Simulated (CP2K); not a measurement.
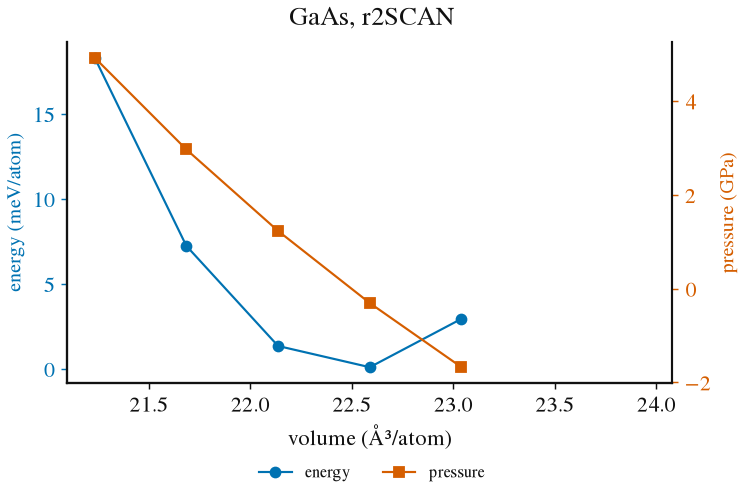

The plot gives the computed energy and pressure against volume for GaAs, space group F-43m (No. 216).

Cell as given: a = 3.998 Å, b = 3.998 Å, c = 3.998 Å, α = 60.00°, β = 60.00°, γ = 60.00°; 2 atoms.

Calculation (CP2K 2026.2): DFT in Gaussian orbitals with a plane-wave density, no spin polarisation; energies at scaled volumes of the given cell, shape and fractions fixed, counted from the fit's minimum, third-order Birch-Murnaghan fit. Level: r2SCAN.

| setting | value |
| --- | --- |
| k mesh | 8×8×8 |
| occupations | Fermi–Dirac |
| smearing width | 0.05 eV |
| potentials | GTH SCAN with UZH TZVP basis |
| density cutoff | 9184 eV |
| program settings | ngrids 5, basis sets As TZVP-MOLOPT-SCAN-GTH-q5, basis sets Ga TZVP-MOLOPT-SCAN-GTH-q13, cutoff ry 675 Ry, rel cutoff ry 60 Ry |

The points at volume 23.49 Å³/atom and 23.95 Å³/atom are left out of the plot. What values does the calculation give there?

```tsv
volume (Å³/atom)	energy (meV/atom)	pressure (GPa)
23.49	9.43	-2.89
23.95	19.11	-3.95
```

The r2SCAN equation of state behind this (2 atoms in its input) needed 9.6 min on one thread of Intel Xeon 6975P-C (Granite Rapids). The host was shared with other jobs, which can slow a run.
